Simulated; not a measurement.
# LiNbF6 (R-3):V_Li, thermodynamic levels from a 64-atom cell

Wanted: the transition levels of a vacancy in LiNbF6 (R-3), from a cell of 64 host atoms with 1 Li taken out.

Calculated with an electronic-structure code; place-levels on PBEsol runs: charge-transition levels and formation energies with image-charge correction and potential alignment at the atomic sites.

In doubt: warnings of the run leave room for a lower electronic state (in some of the runs), so energies may not be the lowest and differences between runs may mislead.

## (1) The structure

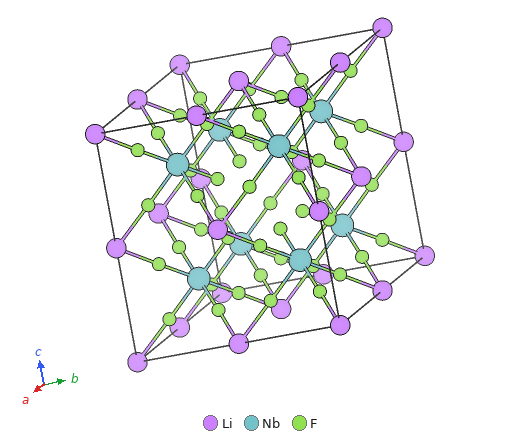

Start, viewed slightly off an axis; lithium purple, niobium teal, fluorine green. Bonds to atoms that aren't drawn are left out. Some periodic images of atoms are drawn too.

The cell holds 63 atoms: 7 Li, 8 Nb and 48 F. Its edges and angles: a = 11.121 Å, b = 11.121 Å, c = 11.121 Å, α = 60.0°, β = 60.0°, γ = 60.0°. It derives from LiNbF6 (space group R-3). Nearest the centre at fractional (0.250, 0.250, 0.750): F10 at 2.03 Å, F11 at 2.03 Å, F14 at 2.03 Å, F12 at 2.03 Å, F13 at 2.03 Å, F15 at 2.03 Å, Nb57 at 3.93 Å, Nb17 at 3.93 Å.

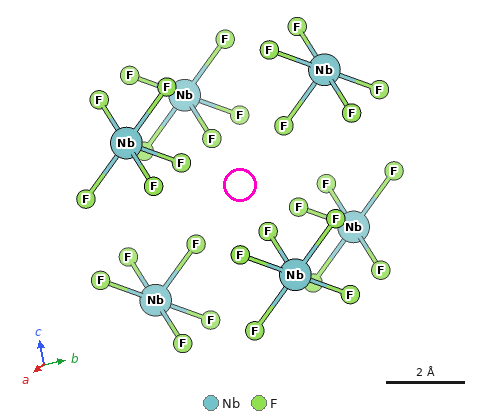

The atoms within 5 Å of the centre. A ring marks the centre wherever it is empty.

As a file:

```xyz
63
Lattice="5.5583 3.2091 9.0824 -5.5583 3.2091 9.0824 0.0000 -6.4182 9.0824" Properties=species:S:1:pos:R:3 pbc="T T T"
Li    0.0000    0.0000    6.8118
Nb    0.0000    0.0000    0.0000
F    -1.4406   -0.8177    7.9843
F     0.0121    1.6565    7.9843
F     1.4285   -0.8388    7.9843
F     1.4406    0.8177    5.6393
F    -0.0121   -1.6565    5.6393
F    -1.4285    0.8388    5.6393
Nb    0.0000   -3.2091    4.5412
F    -1.4406   -4.0268   12.5255
F     0.0121   -1.5526   12.5255
F     1.4285   -4.0478   12.5255
F     1.4406   -2.3914   10.1805
F    -0.0121   -4.8656   10.1805
F    -1.4285   -2.3703   10.1805
Li   -2.7791    1.6045   11.3530
Nb   -2.7791    1.6045    4.5412
F    -4.2198    0.7868   12.5255
F    -2.7670    3.2610   12.5255
F    -1.3507    0.7658   12.5255
F    -1.3385    2.4223   10.1805
F    -2.7913   -0.0519   10.1805
F    -4.2076    2.4433   10.1805
Li   -2.7791   -1.6045   15.8942
Nb   -2.7791   -1.6045    9.0824
F    -4.2198   -2.4223   17.0667
F    -2.7670    0.0519   17.0667
F    -1.3507   -2.4433   17.0667
F    -1.3385   -0.7868   14.7217
F    -2.7913   -3.2610   14.7217
F    -4.2076   -0.7658   14.7217
Li    2.7791    1.6045   11.3530
Nb    2.7791    1.6045    4.5412
F     1.3385    0.7868   12.5255
F     2.7913    3.2610   12.5255
F     4.2076    0.7658   12.5255
F     4.2198    2.4223   10.1805
F     2.7670   -0.0519   10.1805
F     1.3507    2.4433   10.1805
Li    2.7791   -1.6045   15.8942
Nb    2.7791   -1.6045    9.0824
F     1.3385   -2.4223   17.0667
F     2.7913    0.0519   17.0667
F     4.2076   -2.4433   17.0667
F     4.2198   -0.7868   14.7217
F     2.7670   -3.2610   14.7217
F     1.3507   -0.7658   14.7217
Li    0.0000    3.2091   15.8942
Nb    0.0000    3.2091    9.0824
F    -1.4406    2.3914   17.0667
F     0.0121    4.8656   17.0667
F     1.4285    2.3703   17.0667
F     1.4406    4.0268   14.7217
F    -0.0121    1.5526   14.7217
F    -1.4285    4.0478   14.7217
Li    0.0000    0.0000   20.4355
Nb    0.0000    0.0000   13.6236
F    -1.4406   -0.8177   21.6080
F     0.0121    1.6565   21.6080
F     1.4285   -0.8388   21.6080
F     1.4406    0.8177   19.2629
F    -0.0121   -1.6565   19.2629
F    -1.4285    0.8388   19.2629
```

Screening for the image-charge correction: ε∞ = 2.11, ε0 = 6.37, from a response run on this crystal (DFPT, PBEsol) at that run's own cell.

The cell's shortest repeat is 11.1 Å.

## (2) The runs of each charge state

A transition level is the Fermi level at which two charge states cost the same, so each charge needs its own total energy, at its own relaxed structure.

Random displacements of about 0.05 Å break the site symmetry at the start, so that the relaxation can reach a distorted minimum if there is one. Forces are taken at one point at (¼, ¼, ¼). The cell holds 1 electron more than the neutral one, with a uniform background that keeps it neutral on the whole.

The sampling was tested on the host first: at the k-points planned (1x1x1 shifted 0.25 0.25 0.25) its energy lies 0.001 eV an atom from the dense-mesh value, under the bound of 0.02 eV set for this test; that bounds the host's error, not the defect's.

One state's input; the others differ in charge, spin, start and seed, and in occupations where the table says so.

qm1.relax/input.yaml

```yaml
crystal:
  lattice:
    - [2.77914158, 1.60453816, 4.54121163]
    - [-2.77914158, 1.60453816, 4.54121163]
    - [0.0, -3.20907626, 4.54121165]
  atoms:
    - { symbol: Li, position: [0.5, 0.5, 0.5] }
    - { symbol: Nb, position: [0.0, 0.0, 0.0] }
    - { symbol: F, position: [0.2419393, 0.76031231, 0.7559414] }
    - { symbol: F, position: [0.76031231, 0.7559414, 0.2419393] }
    - { symbol: F, position: [0.7559414, 0.2419393, 0.76031231] }
    - { symbol: F, position: [0.7580607, 0.23968769, 0.2440586] }
    - { symbol: F, position: [0.23968769, 0.2440586, 0.7580607] }
    - { symbol: F, position: [0.2440586, 0.7580607, 0.23968769] }
  supercell: [2, 2, 2]
  defects: [{ vacancy: 8 }]
total_charge: -1
basis:
  ecutwfc: 420
  xc_grid: 2
hamiltonian:
  xc: pbesol
kpoints:
  mp_grid: { grid: [1, 1, 1], shift: [0.25, 0.25, 0.25] }
scf:
  occupations: { method: fixed }
  max_iter: 100
output:
  forces: true
  charged_corrections: { epsilon: 2.11, static_epsilon: 6.37 }
relax:
  f_tol: 0.02
  max_steps: 80
  random_displacement: { amplitude: 0.05, seed: 838 }
checkpoint:
  write: "../qm1.relax.run"
  compress: false
  write_wavefunctions: true
  write_every: 100000
```

On the command line:

```sh
> dft run input.yaml --threads 4 --pin off --max-ram 7536MiB --backend cpu --events-out ev --progress --plain --runs-dir out
```

Defect states can disperse in a cell of this size, so the energy is taken again at a 2×2×2 shifted mesh, on the relaxed structure.

The run of this state that the levels use, under PBEsol:

qm1.point/input.yaml

```yaml
crystal:
  checkpoint: "../qm1.relax.run"
  host: checkpoint
total_charge: -1
basis:
  ecutwfc: 420
  xc_grid: 2
hamiltonian:
  xc: pbesol
kpoints:
  mp_grid: { grid: [2, 2, 2], shift: [0.5, 0.5, 0.5] }
scf:
  occupations: { method: fermi_dirac, width: 0.01 }
  max_iter: 100
output:
  forces: true
  eigenvalues: true
  charged_corrections:
    epsilon: 2.11
    static_epsilon: 6.37
    defect_position: [0.25, 0.25, 0.75]
  eigenstates: { localisation: true }
  populations: true
  band_densities: [{ bands: [v1, v1] }, { bands: [c1, c1] }]
  write_density: true
  write_potential: true
  volumetric_format: npy
  elf: true
checkpoint:
  read: "../qm1.relax.run"
  write: "../qm1.point.run"
  compress: false
  write_wavefunctions: false
  write_every: 100000
```

Relaxations under PBEsol at one point at (¼, ¼, ¼); times on 4 threads of Arm Neoverse V1, shared host:

```tsv
charge	moment (μB)	occupations	outcome	steps	largest displacement against the far atoms (Å)	time
−1	0	fixed	converged	16	0.40	3.1 min
0	1	fixed	converged	5	0.05	5.7 min
+1	0	fixed	not converged	-	-	73 s
+1	0	fermi-dirac	converged	5	0.04	2.1 min
+1	2	fixed	converged	6	0.05	10 min
```

Single points under PBEsol at a 2×2×2 shifted mesh; times on 4 threads of Arm Neoverse V1, shared host:

```tsv
charge	moment (μB)	occupations	outcome	time
−1	0	fermi-dirac	converged	77 s
0	1	fermi-dirac	converged	3.6 min
+1	0	fermi-dirac	converged	96 s
+1	2	fermi-dirac	converged	4.2 min
```

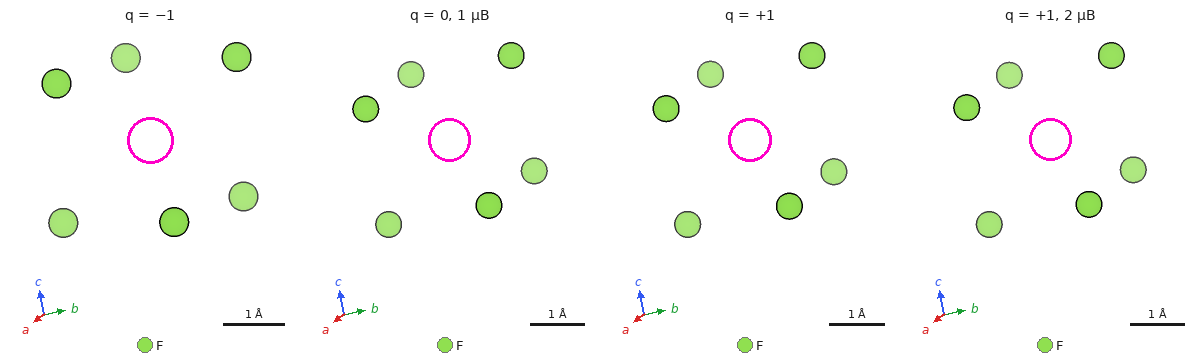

The structures near the centre after relaxation with PBEsol, by charge. A ring marks the centre wherever it is empty. Bonds to atoms that aren't drawn are left out.

Distances (Å) from the ideal centre to the nearest atoms after relaxation with PBEsol:

```tsv
charge	moment (μB)	1.	2.	3.	4.	5.	6.
−1	0	F 2.14	F 2.15	F 2.15	F 2.15	F 2.15	F 2.16
0	1	F 2.06	F 2.06	F 2.07	F 2.07	F 2.07	F 2.07
+1	0	F 2.06	F 2.06	F 2.06	F 2.06	F 2.06	F 2.06
+1	2	F 2.05	F 2.06	F 2.06	F 2.06	F 2.06	F 2.07
```

## (3) Placing the levels, PBEsol

A charged cell interacts with its images and the background, and its potential has another zero than the host's. place-levels removes the first by a point-charge model, screened by the static dielectric constant since the ions have relaxed around the charge, and the second by comparing potentials at atoms far from the defect.

The host is a run of the defect-free crystal in the same cutoffs, grids and k-points, so that basis and sampling errors cancel in part in the differences. Its band edges come from a run of the primitive cell that searches the zone for them. Chemical potentials are energies per atom of Li (bcc), run with the same functional and cutoff.

levels.point.yaml

```yaml
host:
  run: host.point.run
  levels_from: { run: edges.point.run }
states: [qm1.point.run, q0_M1.point.run, qp1.point.run, qp1_M2.point.run]
geometry_from:
  qm1.point.run: qm1.relax.run
  q0_M1.point.run: q0_M1.relax.run
  qp1.point.run: qp1.relax_smeared.run
  qp1_M2.point.run: qp1_M2.relax.run
  host.point.run: host.relax.run
chemical_potentials:
  Li:
    energy: -202.99658
    dataset: "<sha256 of the dataset>"
epsilon: 2.11
static_epsilon: 6.37
vertical:
  - { from: qm1.point.run, to: qm1.point_neutral.run }
  - { from: qp1.point.run, to: qp1.point_neutral.run }
  - { from: qp1_M2.point.run, to: qp1_M2.point_neutral.run }
```

On the command line:

```sh
> dft place-levels levels.point.yaml -- --threads 4 --pin off --max-ram 7536MiB
```

Numbers of over 12 decimals in the logs are rounded to 6 here.

The log of the run:

```text
[... repeated set-up lines and file paths are left out, and long positions are rounded to six places ...]
(+1/0) 0.000 eV above the valence edge (-0.208 eV without the band-filling correction), 5.457 eV under the conduction edge
(0/-1) 0.389 eV above the valence edge, 5.067 eV under the conduction edge
formation energy of charge +1: +7.858 eV with the Fermi level at the valence edge
formation energy of charge 0: +7.858 eV with the Fermi level at the valence edge
formation energy of charge -1: +8.247 eV with the Fermi level at the valence edge
vertical -1 to 0: no energy, since no alignment is typed
  the change from vertical[0].from (qm1.point.run) to vertical[0].to (qm1.point_neutral.run): by its potential at epsilon 2.11 it stands at 0.750 0.749 0.250, with an rms radius of about 6.8 Å (4.0 4.0 3.9 Å across the planes of the cell's vectors); [...]
vertical +1 to 0: no energy, since no alignment is typed
  the change from vertical[1].from (qp1.point.run) to vertical[1].to (qp1.point_neutral.run): by its potential at epsilon 2.11 it is spread over the cell along a vector, with an rms radius of about 7.6 Å (4.4 4.4 4.4 Å across the planes of the cell's [...]
vertical +1 to 0: no energy, since no alignment is typed
  the change from vertical[2].from (qp1_M2.point.run) to vertical[2].to (qp1_M2.point_neutral.run): by its potential at epsilon 2.11 it stands at 0.750 0.750 0.250, with an rms radius of about 7.3 Å (4.2 4.2 4.2 Å across the planes of the cell's vectors); [...]
  edges by pbesol of host.levels_from (edges.point.run), its mesh sampled to repeats of 33.35 Å (the valence edge +0.022 eV and the conduction edge -0.012 eV from those of the host's own run), gap 5.457 eV; the host is sampled to repeats of 22.23 Å
  the defect's cells are sampled to repeats of 22.23 Å, like sampling
  charge +1: -75864.3494 eV with its correction of +0.036 eV, at epsilon 6.37, aligned at sites: -0.2935 eV, mean over 27 atomic sites at or beyond 5.56 Å from the defect at [0.2500, 0.2500, 0.7500], with +0.000000 for the charge's moments and without [...]
  states[3] (qp1_M2.point.run): levels filled in part (TS 0.012 eV): its energy is of no whole electron's
  charge 0: +0.000 eV for its dipole among its images, +0.000 omitted
  states[1] (q0_M1.point.run): levels filled in part (TS 0.010 eV): its energy is of no whole electron's
  charge -1: -75866.2851 eV with its correction of +0.437 eV, at epsilon 6.37, aligned at sites: -0.1072 eV, mean over 27 atomic sites at or beyond 5.56 Å from the defect at [0.2500, 0.2500, 0.7500], with +0.000000 for the charge's moments and without [...]
  charge +1: states[2] (qp1.point.run) stands 0.031 eV higher, with a moment of 0.00 μB against 2.00
  states[2] (qp1.point.run): levels filled in part (TS 0.032 eV): its energy is of no whole electron's
  of states[3] (qp1_M2.point.run): it parts from the run at its places by a charge that spreads by about 4.2 Å along one vector (1.6 Å or more is wide), by its potential at epsilon 2.11, taken for that of held ions (one typed too small widens it), where the [...]
  of states[1] (q0_M1.point.run): its alignment with the host at atomic sites is doubtful: the mean over the far sites moves by +0.0552 eV from their farther parts to their nearer, more than 0.05 eV. [...]
  of states[0] (qm1.point.run): it parts from the run at its places by a charge that spreads by about 4 Å along one vector (1.6 Å or more is wide), by its potential at epsilon 2.11, taken for that of held ions (one typed too small widens it), where the cell [...]
  of states[2] (qp1.point.run): it parts from the run at its places by a charge that spreads by about 4.4 Å along one vector (1.6 Å or more is wide), by its potential at epsilon 2.11, taken for that of held ions (one typed too small widens it), where the cell [...]
  of vertical[0].from (qm1.point.run): it parts from the run at its places by a charge that spreads by about 4 Å along one vector (1.6 Å or more is wide), by its potential at epsilon 2.11, taken for that of held ions (one typed too small widens it), where the [...]
  vertical[0].to (qm1.point_neutral.run): levels filled in part (TS 0.013 eV): its energy is of no whole electron's
  of vertical[0].to (qm1.point_neutral.run): seeded_moment_not_kept
  vertical[1].from (qp1.point.run): levels filled in part (TS 0.032 eV): its energy is of no whole electron's
  of vertical[1].from (qp1.point.run): it parts from the run at its places by a charge that spreads by about 4.4 Å along one vector (1.6 Å or more is wide), by its potential at epsilon 2.11, taken for that of held ions (one typed too small widens it), where [...]
  vertical[1].to (qp1.point_neutral.run): levels filled in part (TS 0.010 eV): its energy is of no whole electron's
  vertical[2].from (qp1_M2.point.run): levels filled in part (TS 0.012 eV): its energy is of no whole electron's
  of vertical[2].from (qp1_M2.point.run): of the run under geometry_from: earlier_solves_read_negative; [...]
  vertical[2].to (qp1_M2.point_neutral.run): levels filled in part (TS 0.010 eV): its energy is of no whole electron's
```

It took 0.49 s on 4 threads of Arm Neoverse V1, shared host.

Under PBEsol the gap is 5.46 eV, (+1/0) 0.00 (with band filling), (0/−1) 0.39 eV.

Levels between the charges placed, in eV above the valence top:

```tsv
	gap (eV)	(+1/0)	(0/−1)
PBEsol	5.46	0.00	0.39
```

Corrections by state:

```tsv
charge	moment (μB)	image terms and alignment (eV)	band filling (eV)	ε used	over the lowest of its charge, as the program ranks them, band filling apart (eV)
+1	2.0	0.036	-0.208	6.37	0.000
0	1.0	0.000	-	-	0.000
−1	0.0	0.437	-	6.37	0.000
+1	0.0	0.036	-	6.37	0.031
```

The charged structures listed were also run neutral, and place-levels reads from each pair, by the potential or the spins, how wide the charge is by which they differ; that can be the carrier of either run.

```tsv
charge	rms radius (Å)	spread where it is widest against the cell (Å)	wide from (Å)	reading
+1	7.3	4.22	1.57	wide
−1	6.8	3.96	1.57	wide
```

The neutral runs of these pairs need not share the spin of the lowest neutral state, and very wide values only mean spread over the cell.

From the program's caveats on the states, each cut to its opening words:

- charge +1 (2 μB): it parts from the run at its places by a charge that spreads by about 4.2 Å along one vector (1.6 Å or more is wide), by its potential at epsilon 2.11, taken [...]
- charge +1 (2 μB): a band-filling correction moves a carrier to the host's band edge, which changes its energy by -0.208 eV
- charge 0 (1 μB): its alignment with the host at atomic sites is doubtful: the mean over the far sites moves by +0.0552 eV from their farther parts to their nearer, more than [...]
- charge −1: it parts from the run at its places by a charge that spreads by about 4 Å along one vector (1.6 Å or more is wide), by its potential at epsilon 2.11, taken for [...]
- charge −1: its alignment with the host at atomic sites is doubtful: the mean over the far sites moves by +0.6001 eV from their farther parts to their nearer, more than [...]
- charge +1: it parts from the run at its places by a charge that spreads by about 4.4 Å along one vector (1.6 Å or more is wide), by its potential at epsilon 2.11, taken [...]

Chemical potentials of the elements' reference phases, run alike. Formation energies (elemental references), with the Fermi level at the valence top and at the conduction bottom (gap 5.46 eV):

```tsv
charge	at valence top (eV)	at conduction bottom (eV)	correction included (eV)
+1	7.86	13.31	-0.17
0	7.86	7.86	0.00
−1	8.25	2.79	0.44
```

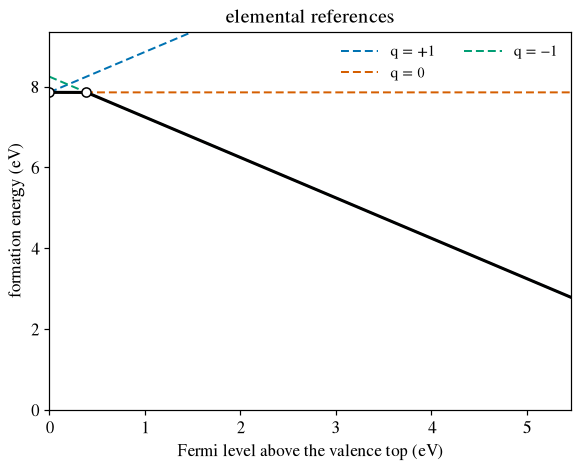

Formation energy against Fermi level; the thick line follows the lowest charge state and circles mark the transition levels.

## (4) Levels against the band edges, r2SCAN

r2SCAN on the same structure is run to see how far the result rests on the functional, though not on the errors that semilocal functionals share; the sampling changes too, to one point at (¼, ¼, ¼), so differences hold both changes.

qm1.r2scan/input.yaml

```yaml
crystal:
  checkpoint: "../qm1.relax.run"
  host: checkpoint
total_charge: -1
basis:
  ecutwfc: 500
  xc_grid: 2
hamiltonian:
  xc: r2scan
kpoints:
  mp_grid: { grid: [1, 1, 1], shift: [0.25, 0.25, 0.25] }
scf:
  occupations: { method: fermi_dirac, width: 0.01 }
  max_iter: 100
output:
  forces: true
  eigenvalues: true
  charged_corrections:
    epsilon: 2.11
    static_epsilon: 6.37
    defect_position: [0.25, 0.25, 0.75]
checkpoint:
  write: "../qm1.r2scan.run"
  compress: false
  write_wavefunctions: false
  write_every: 100000
```

It took 35 s on 4 threads; peak memory 2.5 GiB.

levels.r2scan.yaml

```yaml
host:
  run: host.r2scan.run
states: [qm1.r2scan.run, q0_M1.r2scan.run, qp1.r2scan.run, qp1_M2.r2scan.run]
geometry_from:
  qm1.r2scan.run: qm1.relax.run
  q0_M1.r2scan.run: q0_M1.relax.run
  qp1.r2scan.run: qp1.relax_smeared.run
  qp1_M2.r2scan.run: qp1_M2.relax.run
  host.r2scan.run: host.relax.run
chemical_potentials:
  Li:
    energy: -205.1324
    dataset: "<sha256 of the dataset>"
```

On the command line:

```sh
> dft place-levels levels.r2scan.yaml -- --threads 4 --pin off --max-ram 7536MiB
```

The log of the run:

```text
[...]
(0/-1) 0.383 eV above the valence edge, 5.609 eV under the conduction edge
formation energy of charge +1: +8.578 eV with the Fermi level at the valence edge
formation energy of charge 0: +8.578 eV with the Fermi level at the valence edge
formation energy of charge -1: +8.961 eV with the Fermi level at the valence edge
  edges by r2scan, gap 5.991 eV; the host is sampled to repeats of 11.12 Å
[... the lines on each state left out ...]
```

Wall time 0.26 s (4 threads).

Under r2SCAN the gap is 5.99 eV, (+1/0) 0.00 (with band filling), (0/−1) 0.38 eV; the stage before (PBEsol, at other k-points) gave a gap of 5.46 eV and levels within 0.01 eV of these.

## (5) Cost and result

Levels between neighbouring charges, in eV above each run's own valence top:

```tsv
	gap (eV)	(+1/0)	(0/−1)	CPU time a state at this stage (restarts are quicker than cold starts)
PBEsol, 2×2×2 shifted mesh	5.46	0.00	0.39	10 min
r2SCAN on PBEsol structures, (¼, ¼, ¼)	5.99	0.00	0.38	6.9 min
```

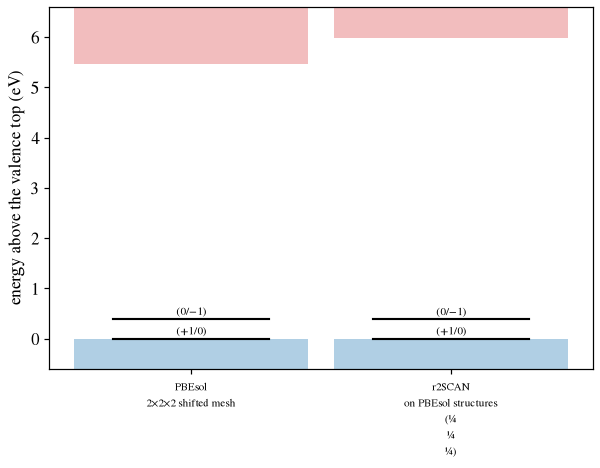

Levels between stable charges at each rung, each against its own band edges (shaded).

## (6) Summary of results

```
gap of the host                                                             : 5.46 eV (PBEsol)
level (plus 1/0)                                                            : 0.00 eV above the valence top (-0.21 eV above the valence top without the band-filling term)
level (0/minus 1)                                                           : 0.39 eV above the valence top
lowest of the charges placed, just above the valence top (0.02 eV)          : 0
lowest of the charges placed, just below the conduction bottom (0.02 eV)    : −1
lowest formation energy at mid-gap of the charges run, elemental references : 5.52 eV
```

In words: Of the charges placed (−1, 0 and +1), the lowest changes at 0.39 eV (0/−1) above the valence top, in a gap of 5.46 eV. (0/−1) lies nearer to a band edge than the share of the finite-size correction in it (0.44 eV), and that correction holds for a localised charge alone. Charges below −1 were not placed, so these runs say nothing of levels that involve them. States placed: +1 at 2 μB and 0 μB; 0 at 1 μB; −1 at 0 μB. Other spin states or structures, where not listed, weren't placed. The program finds carriers beyond a band edge of the host and adds a band-filling term at charge +1 (-0.21 eV); steps to such a charge show no bound level, and a defect level inside a band would be read the same way. The program doubts the alignment of potentials for at least one state, a sign that the cell is small. What this leaves open: PBEsol makes the gap too small and tends to spread out bound carriers; where a gas molecule sets a chemical potential or the host's formation energy, its binding is uncorrected.

[Logs are printed without paths, hosts, clocks, repeated set-up lines and the standing remarks that a program may print on its own settings, such as how far it seeks lower states.]

[Hosts, paths, dates, database ids (printed as entryN), source tags and the programs' standing remarks are cut or masked in the printed files.]

[Where a table of states has a column of steps, it counts the stored structures, which are thinned; the runs took as many ionic steps or more.]

[A defect's name tells the site on which it was built; relaxed atoms can leave that site.]

[For some hosts the program warned that the k-mesh of the response run may be too coarse for force constants and the static dielectric constant; such warnings are not shown here.]
